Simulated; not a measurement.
# Electron bands of BaAlGeH

BaAlGeH in the trigonal space group P3m1; a = 4.329 Å and c = 5.092 Å. These bands were computed with LDA (a plane-wave cutoff of 420 eV and 9 × 9 × 6 k-points). Dots are the computed points. Zero is the top of the valence band.

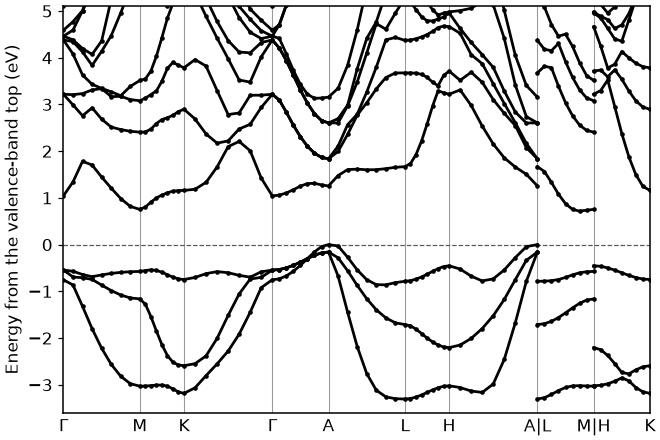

**Where on the path does the valence band peak?** At A.

**Where does the lowest empty state lie?** Between M and L (about 25 % of the way from M).

**Is the gap on this path direct, and how large is it?** Indirect, 0.72 eV; the smallest vertical gap is 1.26 eV.

Gaps from LDA tend to fall short of measured ones, often by a third or more. The run leaves out spin–orbit coupling, which splits some of these bands by up to a few tenths of an eV.

Measured cost of the runs behind these results (LDA, BaAlGeH, 4 atoms, k-mesh 9×9×6, cutoff 420 eV), all on 2 threads of AMD EPYC 9R45 (Zen 5), shared host:

| run | dense mesh | wall time |
| --- | --- | --- |
| SCF | – | 2 s |
| SCF, dense-mesh levels and bands, from a saved state | 18×18×12 | 11 s |
